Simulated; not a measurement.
**TaSiS4: single-point calculation (part 1 of 2)**

- system: TaSiS4 (6 atoms in the cell)
- method: DFT PBE+D3(BJ), scalar-relativistic, plane waves, PAW, spin-polarised

The structure was made by a generator, so it may or may not be a known phase. Figures and captions count atoms from 1; the log counts them from 0 in places.

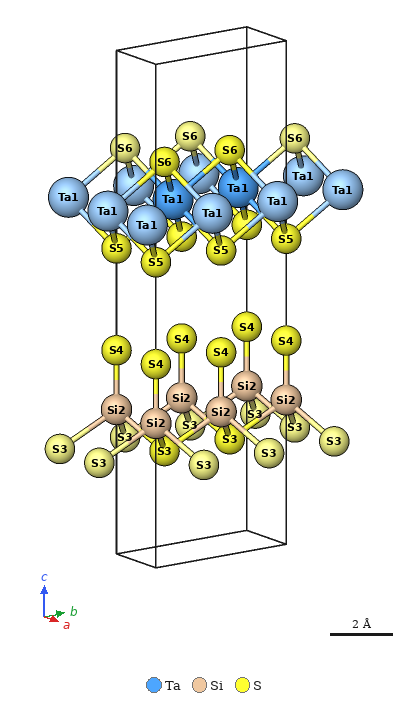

**Figure 1.** The input geometry (ball-and-stick view of the 1 × 2 repeat of the cell, with the vacuum cut short, seen slightly off an axis; neighbours outside the cell are drawn fainter; atoms are numbered from 1 in the order of the input). An atom can appear more than once, as a periodic image. Near neighbours in the periodic cell (some may lie outside the picture): Ta has 6 S at 2.47 to 2.48 Å; Si has 4 S at 1.93 to 2.30 Å; S has 3 Si at 2.30 Å; S has 1 Si at 1.93 Å; S has 3 Ta at 2.47 to 2.48 Å.

The input
```yaml
crystal:
  lattice:
    - [3.4145490419, 2.351e-07, 0.0]
    - [-1.7072747245, 2.9570860953, 0.0]
    - [0.0, 0.0, 41.27573764]
  atoms:
    - { symbol: Ta, position: [0.3333333333, 0.6666666667, 0.3563902629], spin: 1.0 }
    - { symbol: Si, position: [0.0, 0.0, 0.1927273332] }
    - { symbol: S, position: [0.6666666667, 0.3333333333, 0.1640810546] }
    - { symbol: S, position: [0.0, 0.0, 0.2395655179] }
    - { symbol: S, position: [0.0, 0.0, 0.3201918289] }
    - { symbol: S, position: [0.6666666667, 0.3333333333, 0.3927803261] }
  periodic: [true, true, false]
basis:
  ecutwfc: 420
kpoints:
  mp_grid: { grid: [6, 6, 1] }
hamiltonian:
  xc: pbe
  dispersion: d3bj
scf:
  occupations: { method: gaussian, width: 0.1 }
  lower_state_search: "off"
output:
  forces: true
  stress: true
  eigenvalues: true
  populations: true
magnetization:
  spin_polarized: true
```

Run on 1 thread of Arm Neoverse N1, 54 GiB of memory available, shared host.

Run as:
```bash
dft run input.yaml --threads 1 --pin off --max-ram 2560MiB --backend cpu --events-out ev --progress --plain --runs-dir out
```

Log
```
Warning: crystal.periodic: the lattice vector that does not repeat stood 0.000° off the slab's normal, 41.276 Å along it as the deck builds it. The run solves the slab on a vector along the normal, 42.679 Å long, with every atom where it was (on the deck's vector they left 31.84 Å outside them, and the widest stretch free of ions among them is 3.33 Å). A fractional position that the run reports is one of the run's cell, which starts as this one, and not of the deck's: it goes into a deck with that cell's vectors. The slab on that cell runs as it stands in a deck that lists each atom with its symbol and moment, types crystal.periodic and leaves out crystal.checkpoint, crystal.saddle_side, crystal.structure_sha256, crystal.space_group, crystal.setting, crystal.reduce_to_primitive, crystal.supercell, crystal.defects and each atom's wyckoff. Where those keys changed the vectors of the plane, lay the indices of each lattice_plane and lattice_line anew on these rows. Along the normal they count this vector already. An outside_sphere can name other atoms there (type this run's as sites). In the order of the run's atom list the slab is: crystal.lattice: [[3.4145490419, 2.351e-7, 0.0], [-1.7072747245, 2.9570860953, 0.0], [0.0, -0.0, 42.67946225778626]]; position: [0.33333333330000003, 0.6666666667000001, 0.34466861133488963]; position: [0.0, 0.0, 0.18638854428792132]; position: [0.6666666667, 0.33333333330000003, 0.1586844398473778]; position: [0.0, 0.0, 0.23168622427118687]; position: [0.0, 0.0, 0.30966074137302585]; position: [0.6666666667, 0.33333333330000003, 0.3798618078253678];
crystal.periodic: the lattice vector that does not repeat stood 0.000° off the slab's normal, 41.276 Å along it as the deck builds it. The run solves the slab on a vector along the normal, 42.679 Å long, with every atom where it was (on the deck's vector they left 31.84 Å outside them, and the widest stretch free of ions among them is 3.33 Å). A fractional position that the run reports is one of the run's cell, which starts as this one, and not of the deck's: it goes into a deck with that cell's vectors. The slab on that cell runs as it stands in a deck that lists each atom with its symbol and moment, types crystal.periodic and leaves out crystal.checkpoint, crystal.saddle_side, crystal.structure_sha256, crystal.space_group, crystal.setting, crystal.reduce_to_primitive, crystal.supercell, crystal.defects and each atom's wyckoff. Where those keys changed the vectors of the plane, lay the indices of each lattice_plane and lattice_line anew on these rows. Along the normal they count this vector already. An outside_sphere can name other atoms there (type this run's as sites). In the order of the run's atom list the slab is: crystal.lattice: [[3.4145490419, 2.351e-7, 0.0], [-1.7072747245, 2.9570860953, 0.0], [0.0, -0.0, 42.67946225778626]]; position: [0.33333333330000003, 0.6666666667000001, 0.34466861133488963]; position: [0.0, 0.0, 0.18638854428792132]; position: [0.6666666667, 0.33333333330000003, 0.1586844398473778]; position: [0.0, 0.0, 0.23168622427118687]; position: [0.0, 0.0, 0.30966074137302585]; position: [0.6666666667, 0.33333333330000003, 0.3798618078253678];
Engine: dft, aarch64-unknown-linux-gnu
Pseudopotentials: kind: paw
Pseudopotential: Ta, paw, valence charge 13, recommended cutoff 420 eV (normal), Ta.paw
Pseudopotential: Si, paw, valence charge 4, recommended cutoff 420 eV (normal), Si.paw
Pseudopotential: S, paw, valence charge 6, recommended cutoff 420 eV (normal), S.paw
Functional definition: PBE
  parameter kappa = 0.804
  parameter beta = 0.06672455060314922
  exchange = pbe_x(kappa = kappa, mu = beta*pi^2/3)
  correlation = pbe_c(beta = beta)
Crystal: 6 atoms, lattice volume = 430.939 Å³
Basis set: ecut = 420 eV, 8399 PW (Γ), exchange–correlation on 48×48×576 points (8 copies of the dense FFT grid, shifted against one another)
Bands: 27, of which v1, the nominal top of the filled ones, is band 21 counted from 1 (20 counted from 0)
Symmetry: 6 space group operations
Space group: P3m1 (ITA 156), of the structure as read, at distance tolerance 7.6e-5 Å
Magnetic group: BNS 156.49 (UNI 1279), of the structure as read, at distance tolerance 7.6e-5 Å
k-points: 7 of 36 (time reversal used)
Non-local potential: Ta, projectors of the file, l = 0: 3, l = 1: 2, l = 2: 2, l = 3: 1
Non-local potential: Si, projectors of the file, l = 0: 2, l = 1: 2, l = 2: 2
Non-local potential: S, projectors of the file, l = 0: 2, l = 1: 2, l = 2: 2
PAW form: soft (Blöchl's): semilocal exchange-correlation on the pseudo side does not see the compensation charge
PAW one-centre angular grid: Ta, 590 points (default); XC on 64 Gauss nodes
PAW one-centre angular grid: Si, 110 points (default); XC on 64 Gauss nodes
PAW one-centre angular grid: S, 110 points (default); XC on 64 Gauss nodes
Starting moments: Σ|m| = 1 μB on 1 of 6 sites
Initial wavefunctions: pseudopotential atomic-orbital guess
Functional: x = pbe(κ = 0.804, μ = 0.2195149727645171), c = pbe(β = 0.06672455060314922)
```

Timing: the PBE+D3(BJ) single point behind this (6 atoms in its input) needed 89 s of wall time on one thread of Arm Neoverse N1. The machine was shared with other jobs. The program was a development build.
